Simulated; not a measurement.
# AlP+ (quartet): wave-function methods side by side, cc-pVDZ

Aim: climb from Hartree-Fock through coupled cluster and multireference methods for AlP+ (quartet) at one geometry and basis, and see what each rung misses.

Method: cc-pVDZ, core rule «outside noble gas», up to 10 orbitals frozen; program: unnamed code, Gaussian basis.

The runs, in order: UHF; CCSD(T) on ROHF; CCSD(T) on UHF; BCCD(T) on ROHF; CISD as a restricted active space (open shells left free, so some higher excitations enter); CCSDT(Q) on ROHF; CCSDT(Q) on UHF; CASSCF and MRCISD+Q, 7 electrons in 8 orbitals; CASSCF and MRCISD+Q(relaxed), 7 electrons in 8 orbitals; CASSCF and NEVPT2, 7 electrons in 8 orbitals; Full CI.

12 further runs of the same task are left out: 4 for a known fault of the program, 1 that didn't finish, 7 set aside as unsound or not needed. Runs told in other sessions of the task aren't counted.

## 1. The geometry

The geometry is a PBE0/def2-TZVP stationary point (not a proven minimum).

2 atoms, charge 1, spin multiplicity 4.

Atoms are counted from 1 here; the program's logs count them from 0.

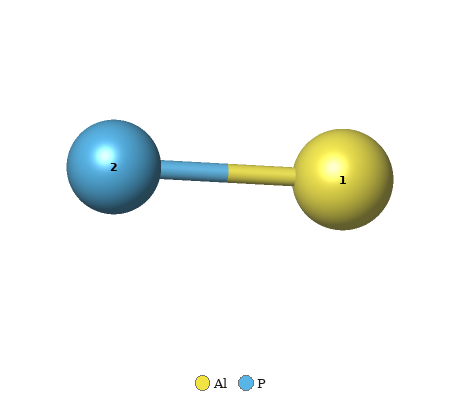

The structure; aluminium yellow, phosphorus blue; atoms are numbered from 1 in the order of the file.

In the tables R marks a restricted open-shell determinant and U an unrestricted one; 'valence' is the active space of 7 electrons in 8 orbitals; energies count from the table's Hartree-Fock row.

## 2. UHF

The input, in.yaml:

```yaml
crystal:
  periodic: [false, false, false]
  atoms:
    - {symbol: Al, position_ang: [0.000000, 0.000000, 0.000000]}
    - {symbol: P, position_ang: [0.000000, 0.000000, 2.459800]}
basis:
  gaussian: {orbitals: cc-pVDZ}
total_charge: 1
magnetization: {spin_polarized: true, initial_magnetization: 3}
hamiltonian: {xc: hf}
output: {orbitals: {seedname: orbitals}}
```

On the command line:

```bash
$ dft run in.yaml --threads 1 --pin off --events-out ev --progress --plain --max-ram 2393MiB
```

Standard output:

```text
Functional definition: HF
  name "HF"
  cite "Fock, Z. Phys. 61, 126 (1930) doi:10.1007/BF01340294"
  parent pbe
  exchange = exact_x
  correlation = 0
374 factors; integrals over basis functions are off by at most 8.3e-4 eV
mean field evaluation 1: about -15846.0642 eV, gradient 9.1e0 eV
mean field evaluation 2: about -15846.1444 eV, gradient 9.1e0 eV
mean field evaluation 4: about -15847.2368 eV, gradient 1.2e0 eV
mean field evaluation 8: about -15847.2894 eV, gradient 3.5e-2 eV
mean field evaluation 16: about -15835.0297 eV, gradient 1.5e1 eV
mean field evaluation 32: about -15836.1013 eV, gradient 1.3e1 eV
mean field -15847.28949943 eV, -582.3771474254 hartree, gradient 3.5e-5 eV, S^2 3.798867; 0 other end points of the search recorded, 0 dependent functions left out
reference -15847.28949943 eV, -582.3771474254 hartree; 15, 12 occupied and 21, 24 virtual orbitals, 374 factors
Total energy: -15847.28949943 eV, -582.3771474254 hartree
```

Run time: 0.27 s. Hardware: 1 thread of Arm Neoverse V2, shared host.

From the report: ⟨S²⟩ of the determinant 3.799 (pure quartet: 3.75).

## 3. CCSD(T) on ROHF

The input, in.yaml:

```yaml
crystal:
  periodic: [false, false, false]
  atoms:
    - {symbol: Al, position_ang: [0.000000, 0.000000, 0.000000]}
    - {symbol: P, position_ang: [0.000000, 0.000000, 2.459800]}
basis:
  gaussian: {orbitals: cc-pVDZ}
total_charge: 1
magnetization: {spin_polarized: false, initial_magnetization: 3}
correlation: {method: ccsd_t, electrons: outside_noble_gas}
output: {forces: true}
```

The command is unchanged.

Standard output:

```text
Functional definition: HF
  name "HF"
  cite "Fock, Z. Phys. 61, 126 (1930) doi:10.1007/BF01340294"
  parent pbe
  exchange = exact_x
  correlation = 0
374 factors; integrals over basis functions are off by at most 8.3e-4 eV
mean field evaluation 1: about -15846.2627 eV, gradient 8.3e0 eV
mean field evaluation 2: about -15846.3357 eV, gradient 8.3e0 eV
mean field evaluation 4: about -15847.0519 eV, gradient 9.5e-1 eV
mean field evaluation 8: about -15847.0804 eV, gradient 2.9e-1 eV
mean field evaluation 16: about -15847.0917 eV, gradient 1.2e-6 eV
mean field evaluation 32: about -15843.4309 eV, gradient 1.5e0 eV
mean field evaluation 64: about -15843.0785 eV, gradient 1.4e0 eV
mean field evaluation 96: about -15842.4622 eV, gradient 1.0e1 eV
mean field evaluation 128: about -15843.5444 eV, gradient 1.5e-2 eV
mean field evaluation 160: about -15843.4440 eV, gradient 2.9e-2 eV
mean field -15847.09165242 eV, -582.3698766819 hartree, gradient 6.8e-6 eV, S^2 3.750000; 0 other end points of the search recorded, 0 dependent functions left out
mean field evaluation 192: about -15847.2892 eV, gradient 9.5e-2 eV
mean field evaluation 224: about -15847.2623 eV, gradient 6.4e-1 eV
10 core orbitals not correlated: weight in the atoms' cores, before any rotation towards them, 1.000 or more for the frozen orbitals, at most 0.000 for the correlated occupied ones
reference -15847.09165242 eV, -582.3698766819 hartree; 5, 2 occupied and 21, 24 virtual orbitals, 374 factors
second order -2.77501386 eV of doubles, -0.07436383 eV of singles
cycle   1  -3.41046982 eV  change   -5.6e-1 eV  update   7.4e-2
cycle   2  -3.63074699 eV  change   -2.2e-1 eV  update   3.1e-2
cycle   3  -3.64794899 eV  change   -1.7e-2 eV  update   1.1e-2
cycle   4  -3.65009840 eV  change   -2.1e-3 eV  update   5.9e-3
cycle   5  -3.64994827 eV  change    1.5e-4 eV  update   3.2e-3
cycle   6  -3.64993809 eV  change    1.0e-5 eV  update   1.0e-3
cycle   7  -3.65011689 eV  change   -1.8e-4 eV  update   2.7e-4
cycle   8  -3.65012577 eV  change   -8.9e-6 eV  update   1.1e-4
cycle   9  -3.65005436 eV  change    7.1e-5 eV  update   4.0e-5
cycle  10  -3.65007573 eV  change   -2.1e-5 eV  update   1.4e-5
cycle  11  -3.65007562 eV  change    1.1e-7 eV  update   4.9e-6
cycle  12  -3.65007451 eV  change    1.1e-6 eV  update   1.7e-6
cycle  13  -3.65007351 eV  change    1.0e-6 eV  update   6.2e-7
perturbative correction -0.10278790 eV, -0.0037773858 hartree
the calculation of the forces begins
Total energy: -15850.84451383 eV, -582.5077917949 hartree
Atom 0 at     0.000000     0.000000     0.000000 Å, force    -0.000000    -0.000000    -0.693772 eV/Å
Atom 1 at     0.000000     0.000000     2.459800 Å, force    -0.000000     0.000000     0.693772 eV/Å
Dipole moment:     0.000000    -0.000000    -0.614374 e Å
```

It took 1.2 s on 1 thread of Arm Neoverse V2, shared host.

From the report: correlation -3.7529 eV; T1 0.034; largest double amplitude 0.09.

## 4. CCSD(T) on UHF

in.yaml, as its differences from that of step 3:

```diff
@@ -8,3 +8,3 @@
 total_charge: 1
-magnetization: {spin_polarized: false, initial_magnetization: 3}
+magnetization: {spin_polarized: true, initial_magnetization: 3}
 correlation: {method: ccsd_t, electrons: outside_noble_gas}
```

Launched as before.

Standard output:

```text
Functional definition: HF
  name "HF"
  cite "Fock, Z. Phys. 61, 126 (1930) doi:10.1007/BF01340294"
  parent pbe
  exchange = exact_x
  correlation = 0
374 factors; integrals over basis functions are off by at most 8.3e-4 eV
mean field evaluation 1: about -15846.0642 eV, gradient 9.1e0 eV
mean field evaluation 2: about -15846.1444 eV, gradient 9.1e0 eV
mean field evaluation 4: about -15847.2368 eV, gradient 1.2e0 eV
mean field evaluation 8: about -15847.2894 eV, gradient 3.5e-2 eV
mean field evaluation 16: about -15846.0642 eV, gradient 9.1e0 eV
mean field evaluation 32: about -15843.3111 eV, gradient 3.2e-1 eV
mean field evaluation 64: about -15835.6729 eV, gradient 1.5e1 eV
mean field evaluation 96: about -15842.9179 eV, gradient 6.6e-1 eV
mean field evaluation 128: about -15840.9796 eV, gradient 8.0e0 eV
mean field evaluation 160: about -15838.0964 eV, gradient 2.7e0 eV
mean field evaluation 192: about -15835.7792 eV, gradient 9.7e0 eV
mean field evaluation 224: about -15843.5498 eV, gradient 1.7e0 eV
mean field evaluation 256: about -15843.7438 eV, gradient 1.0e0 eV
mean field -15847.28949943 eV, -582.3771474254 hartree, gradient 2.7e-6 eV, S^2 3.798867; 10 other end points of the search recorded, 0 dependent functions left out
determinant -15847.28949943 eV, -582.3771474254 hartree, with singles and doubles -15850.74295843 eV, -582.5040597030 hartree
determinant -15843.72632566 eV, -582.2462032046 hartree, with singles and doubles -15847.06065630 eV, -582.3687375955 hartree
determinant -15843.31307345 eV, -582.2310164662 hartree, with singles and doubles -15846.33620104 eV, -582.3421143556 hartree
determinant -15842.82780255 eV, -582.2131830894 hartree, with singles and doubles -15845.46180127 eV, -582.3099807568 hartree
10 core orbitals not correlated: weight in the atoms' cores, before any rotation towards them, 1.000 or more for the frozen orbitals, at most 0.000 for the correlated occupied ones
reference -15847.28949943 eV, -582.3771474254 hartree; 5, 2 occupied and 21, 24 virtual orbitals, 374 factors
second order -2.63946116 eV of doubles, -0.00000000 eV of singles
cycle   1  -3.45347814 eV  change   -1.9e-5 eV  update   6.3e-4
cycle   2  -3.45345645 eV  change    2.2e-5 eV  update   4.1e-4
cycle   3  -3.45341858 eV  change    3.8e-5 eV  update   1.2e-4
cycle   4  -3.45343106 eV  change   -1.2e-5 eV  update   5.8e-5
cycle   5  -3.45350439 eV  change   -7.3e-5 eV  update   2.0e-5
cycle   6  -3.45352180 eV  change   -1.7e-5 eV  update   6.9e-6
cycle   7  -3.45352234 eV  change   -5.4e-7 eV  update   3.9e-6
cycle   8  -3.45351860 eV  change    3.7e-6 eV  update   1.6e-6
cycle   9  -3.45351842 eV  change    1.8e-7 eV  update   4.5e-7
perturbative correction -0.10134905 eV, -0.0037245089 hartree
the calculation of the forces begins
Total energy: -15850.84436690 eV, -582.5077863954 hartree
Atom 0 at     0.000000     0.000000     0.000000 Å, force    -0.000000     0.000000    -0.698469 eV/Å
Atom 1 at     0.000000     0.000000     2.459800 Å, force    -0.000000     0.000000     0.698469 eV/Å
Dipole moment:     0.000000    -0.000000    -0.612651 e Å
```

Wall time 1.7 s (1 thread of Arm Neoverse V2, shared host).

From the report: ⟨S²⟩ of the determinant 3.799 (pure quartet: 3.75); correlation -3.5549 eV; T1 0.025; largest double amplitude 0.09.

## 5. BCCD(T) on ROHF

The input, in.yaml:

```yaml
crystal:
  periodic: [false, false, false]
  atoms:
    - {symbol: Al, position_ang: [0.000000, 0.000000, 0.000000]}
    - {symbol: P, position_ang: [0.000000, 0.000000, 2.459800]}
basis:
  gaussian: {orbitals: cc-pVDZ}
total_charge: 1
magnetization: {spin_polarized: false, initial_magnetization: 3}
correlation: {method: bccd_t, electrons: outside_noble_gas}
```

Same command.

Standard output:

```text
Functional definition: HF
  name "HF"
  cite "Fock, Z. Phys. 61, 126 (1930) doi:10.1007/BF01340294"
  parent pbe
  exchange = exact_x
  correlation = 0
374 factors; integrals over basis functions are off by at most 8.3e-4 eV
mean field evaluation 1: about -15846.2627 eV, gradient 8.3e0 eV
mean field evaluation 2: about -15846.3357 eV, gradient 8.3e0 eV
mean field evaluation 4: about -15847.0519 eV, gradient 9.5e-1 eV
mean field evaluation 8: about -15847.0804 eV, gradient 2.9e-1 eV
mean field evaluation 16: about -15847.0917 eV, gradient 1.2e-6 eV
mean field evaluation 32: about -15843.4309 eV, gradient 1.5e0 eV
mean field evaluation 64: about -15843.0785 eV, gradient 1.4e0 eV
mean field evaluation 96: about -15842.4622 eV, gradient 1.0e1 eV
mean field evaluation 128: about -15843.5444 eV, gradient 1.5e-2 eV
mean field evaluation 160: about -15843.4440 eV, gradient 2.9e-2 eV
mean field -15847.09165242 eV, -582.3698766819 hartree, gradient 6.8e-6 eV, S^2 3.750000; 0 other end points of the search recorded, 0 dependent functions left out
mean field evaluation 192: about -15847.2892 eV, gradient 9.5e-2 eV
mean field evaluation 224: about -15847.2623 eV, gradient 6.4e-1 eV
10 core orbitals not correlated: weight in the atoms' cores, before any rotation towards them, 1.000 or more for the frozen orbitals, at most 0.000 for the correlated occupied ones
reference -15847.09165242 eV, -582.3698766819 hartree; 5, 2 occupied and 21, 24 virtual orbitals, 374 factors
second order -2.77501386 eV of doubles, -0.07436383 eV of singles
cycle   1  -3.43118485 eV  change   -5.8e-1 eV  update   7.5e-2
cycle   2  -3.64120519 eV  change   -2.1e-1 eV  update   3.1e-2
cycle   3  -3.65255188 eV  change   -1.1e-2 eV  update   1.2e-2
cycle   4  -3.65117850 eV  change    1.4e-3 eV  update   7.0e-3
cycle   5  -3.64741513 eV  change    3.8e-3 eV  update   3.9e-3
cycle   6  -3.64555646 eV  change    1.9e-3 eV  update   1.4e-3
cycle   7  -3.64548469 eV  change    7.2e-5 eV  update   4.5e-4
cycle   8  -3.64548737 eV  change   -2.7e-6 eV  update   2.1e-4
cycle   9  -3.64528868 eV  change    2.0e-4 eV  update   8.4e-5
cycle  10  -3.64532618 eV  change   -3.7e-5 eV  update   3.1e-5
cycle  11  -3.64532721 eV  change   -1.0e-6 eV  update   1.1e-5
cycle  12  -3.64532846 eV  change   -1.2e-6 eV  update   4.1e-6
perturbative correction -0.10726156 eV, -0.0039417895 hartree
Total energy: -15850.84424244 eV, -582.5077818215 hartree
```

Run time: 0.9 s. Hardware: 1 thread of Arm Neoverse V2, shared host.

From the report: correlation -3.7526 eV; largest double amplitude 0.09.

## 6. CISD as a restricted active space (open shells left free, so some higher excitations enter)

in.yaml, as its differences from that of step 5:

```diff
@@ -9,2 +9,2 @@
 magnetization: {spin_polarized: false, initial_magnetization: 3}
-correlation: {method: bccd_t, electrons: outside_noble_gas}
+correlation: {active_space: {ras: {orbitals: [2, 3, 21], electrons: 7, max_holes: 2, max_particles: 2}, fixed_orbitals: true}}
```

Launched as before.

Standard output:

```text
Functional definition: HF
  name "HF"
  cite "Fock, Z. Phys. 61, 126 (1930) doi:10.1007/BF01340294"
  parent pbe
  exchange = exact_x
  correlation = 0
374 factors; integrals over basis functions are off by at most 8.3e-4 eV
mean field evaluation 1: about -15846.2627 eV, gradient 8.3e0 eV
mean field evaluation 2: about -15846.3357 eV, gradient 8.3e0 eV
mean field evaluation 4: about -15847.0519 eV, gradient 9.5e-1 eV
mean field evaluation 8: about -15847.0804 eV, gradient 2.9e-1 eV
mean field evaluation 16: about -15847.0917 eV, gradient 1.2e-6 eV
mean field -15847.09165242 eV, -582.3698766819 hartree, gradient 6.8e-6 eV, S^2 3.750000; 0 other end points of the search recorded, 0 dependent functions left out
reference -15847.09165242 eV, -582.3698766819 hartree; 15, 12 occupied and 21, 24 virtual orbitals, 374 factors
state -15850.58815227 eV, -582.4983706812 hartree
Total energy: -15850.58815227 eV, -582.4983706812 hartree
```

It took 0.96 s on 1 thread of Arm Neoverse V2, shared host.

From the report: 6,478 determinants.

## 7. CCSDT(Q) on ROHF

in.yaml, as its differences from that of step 6:

```diff
@@ -9,2 +9,2 @@
 magnetization: {spin_polarized: false, initial_magnetization: 3}
-correlation: {active_space: {ras: {orbitals: [2, 3, 21], electrons: 7, max_holes: 2, max_particles: 2}, fixed_orbitals: true}}
+correlation: {method: ccsdt_q, electrons: outside_noble_gas}
```

Same command.

Standard output:

```text
Functional definition: HF
  name "HF"
  cite "Fock, Z. Phys. 61, 126 (1930) doi:10.1007/BF01340294"
  parent pbe
  exchange = exact_x
  correlation = 0
658 factors; integrals over basis functions are off by at most 1.0e-7 eV
mean field evaluation 1: about -15846.2620 eV, gradient 8.3e0 eV
mean field evaluation 2: about -15846.3358 eV, gradient 8.3e0 eV
mean field evaluation 4: about -15847.0520 eV, gradient 9.5e-1 eV
mean field evaluation 8: about -15847.0804 eV, gradient 2.9e-1 eV
mean field evaluation 16: about -15847.0917 eV, gradient 1.2e-6 eV
mean field evaluation 32: about -15843.4976 eV, gradient 1.0e0 eV
mean field evaluation 64: about -15843.0521 eV, gradient 1.8e0 eV
mean field evaluation 96: about -15843.0164 eV, gradient 1.7e-4 eV
mean field evaluation 128: about -15843.5445 eV, gradient 1.5e-2 eV
mean field -15847.09167642 eV, -582.3698775640 hartree, gradient 6.9e-6 eV, S^2 3.750000; 0 other end points of the search recorded, 0 dependent functions left out
mean field evaluation 160: about -15847.1168 eV, gradient 3.2e0 eV
mean field evaluation 192: about -15843.7264 eV, gradient 3.1e-3 eV
10 core orbitals not correlated: weight in the atoms' cores, before any rotation towards them, 1.000 or more for the frozen orbitals, at most 0.000 for the correlated occupied ones
reference -15847.09167642 eV, -582.3698775640 hartree; 5, 2 occupied and 21, 24 virtual orbitals, 658 factors
second order -2.77502468 eV of doubles, -0.07436270 eV of singles
cycle   1  -3.41047891 eV  change   -5.6e-1 eV  update   8.0e-2
cycle   2  -3.72673493 eV  change   -3.2e-1 eV  update   3.7e-2
cycle   3  -3.76740112 eV  change   -4.1e-2 eV  update   1.7e-2
cycle   4  -3.77727269 eV  change   -9.9e-3 eV  update   9.3e-3
cycle   5  -3.77874721 eV  change   -1.5e-3 eV  update   5.5e-3
cycle   6  -3.77869832 eV  change    4.9e-5 eV  update   2.8e-3
cycle   7  -3.77998055 eV  change   -1.3e-3 eV  update   9.2e-4
cycle   8  -3.78017011 eV  change   -1.9e-4 eV  update   3.8e-4
cycle   9  -3.77995031 eV  change    2.2e-4 eV  update   1.4e-4
cycle  10  -3.77983166 eV  change    1.2e-4 eV  update   4.6e-5
cycle  11  -3.77984372 eV  change   -1.2e-5 eV  update   1.8e-5
cycle  12  -3.77985468 eV  change   -1.1e-5 eV  update   8.4e-6
cycle  13  -3.77986041 eV  change   -5.7e-6 eV  update   3.7e-6
cycle  14  -3.77986040 eV  change    1.2e-8 eV  update   1.9e-6
cycle  15  -3.77985902 eV  change    1.4e-6 eV  update   8.4e-7
cycle  16  -3.77985883 eV  change    1.9e-7 eV  update   3.8e-7
perturbative correction -0.00673244 eV, -0.0002474128 hartree
Total energy: -15850.87826770 eV, -582.5090322268 hartree
```

Wall time 3.3 s (1 thread of Arm Neoverse V2, shared host).

From the report: correlation -3.7866 eV; T1 0.035; largest double amplitude 0.10.

## 8. CCSDT(Q) on UHF

in.yaml, as its differences from that of step 7:

```diff
@@ -8,3 +8,3 @@
 total_charge: 1
-magnetization: {spin_polarized: false, initial_magnetization: 3}
+magnetization: {spin_polarized: true, initial_magnetization: 3}
 correlation: {method: ccsdt_q, electrons: outside_noble_gas}
```

Launched as before.

Standard output:

```text
Functional definition: HF
  name "HF"
  cite "Fock, Z. Phys. 61, 126 (1930) doi:10.1007/BF01340294"
  parent pbe
  exchange = exact_x
  correlation = 0
658 factors; integrals over basis functions are off by at most 1.0e-7 eV
mean field evaluation 1: about -15846.0634 eV, gradient 9.1e0 eV
mean field evaluation 2: about -15846.1447 eV, gradient 9.1e0 eV
mean field evaluation 4: about -15847.2368 eV, gradient 1.2e0 eV
mean field evaluation 8: about -15847.2894 eV, gradient 3.5e-2 eV
mean field evaluation 16: about -15846.0634 eV, gradient 9.1e0 eV
mean field evaluation 32: about -15843.3112 eV, gradient 3.2e-1 eV
mean field evaluation 64: about -15835.6723 eV, gradient 1.5e1 eV
mean field evaluation 96: about -15842.9179 eV, gradient 6.6e-1 eV
mean field evaluation 128: about -15842.7124 eV, gradient 2.8e0 eV
mean field evaluation 160: about -15837.4658 eV, gradient 1.2e1 eV
mean field evaluation 192: about -15839.9794 eV, gradient 4.3e0 eV
mean field evaluation 224: about -15843.1961 eV, gradient 3.7e0 eV
mean field evaluation 256: about -15843.6821 eV, gradient 3.0e-1 eV
mean field -15847.28952101 eV, -582.3771482186 hartree, gradient 2.8e-6 eV, S^2 3.798867; 10 other end points of the search recorded, 0 dependent functions left out
determinant -15847.28952101 eV, -582.3771482186 hartree, with singles and doubles -15850.74298509 eV, -582.5040606824 hartree
determinant -15843.72637656 eV, -582.2462050753 hartree, with singles and doubles -15847.06067614 eV, -582.3687383248 hartree
determinant -15843.31311844 eV, -582.2310181192 hartree, with singles and doubles -15846.33625178 eV, -582.3421162204 hartree
determinant -15842.82785901 eV, -582.2131851642 hartree, with singles and doubles -15845.46185037 eV, -582.3099825614 hartree
10 core orbitals not correlated: weight in the atoms' cores, before any rotation towards them, 1.000 or more for the frozen orbitals, at most 0.000 for the correlated occupied ones
reference -15847.28952101 eV, -582.3771482186 hartree; 5, 2 occupied and 21, 24 virtual orbitals, 658 factors
second order -2.63947114 eV of doubles, -0.00000000 eV of singles
cycle   1  -3.18298976 eV  change   -5.4e-1 eV  update   7.8e-2
cycle   2  -3.50963514 eV  change   -3.3e-1 eV  update   4.1e-2
cycle   3  -3.56984581 eV  change   -6.0e-2 eV  update   2.0e-2
cycle   4  -3.58118414 eV  change   -1.1e-2 eV  update   9.2e-3
cycle   5  -3.58183016 eV  change   -6.5e-4 eV  update   3.6e-3
cycle   6  -3.58136568 eV  change    4.6e-4 eV  update   1.7e-3
cycle   7  -3.58202725 eV  change   -6.6e-4 eV  update   7.8e-4
cycle   8  -3.58249663 eV  change   -4.7e-4 eV  update   4.3e-4
cycle   9  -3.58227105 eV  change    2.3e-4 eV  update   2.1e-4
cycle  10  -3.58220870 eV  change    6.2e-5 eV  update   9.1e-5
cycle  11  -3.58226728 eV  change   -5.9e-5 eV  update   4.5e-5
cycle  12  -3.58228173 eV  change   -1.4e-5 eV  update   2.5e-5
cycle  13  -3.58228448 eV  change   -2.8e-6 eV  update   9.1e-6
cycle  14  -3.58227997 eV  change    4.5e-6 eV  update   4.1e-6
cycle  15  -3.58227794 eV  change    2.0e-6 eV  update   1.8e-6
cycle  16  -3.58227837 eV  change   -4.4e-7 eV  update   7.7e-7
cycle  17  -3.58227872 eV  change   -3.5e-7 eV  update   3.7e-7
perturbative correction -0.00710451 eV, -0.0002610860 hartree
Total energy: -15850.87890425 eV, -582.5090556195 hartree
```

It took 3.8 s on 1 thread of Arm Neoverse V2, shared host.

From the report: ⟨S²⟩ of the determinant 3.799 (pure quartet: 3.75); correlation -3.5894 eV; T1 0.027; largest double amplitude 0.10.

(Part 1 of 2 ends here.)
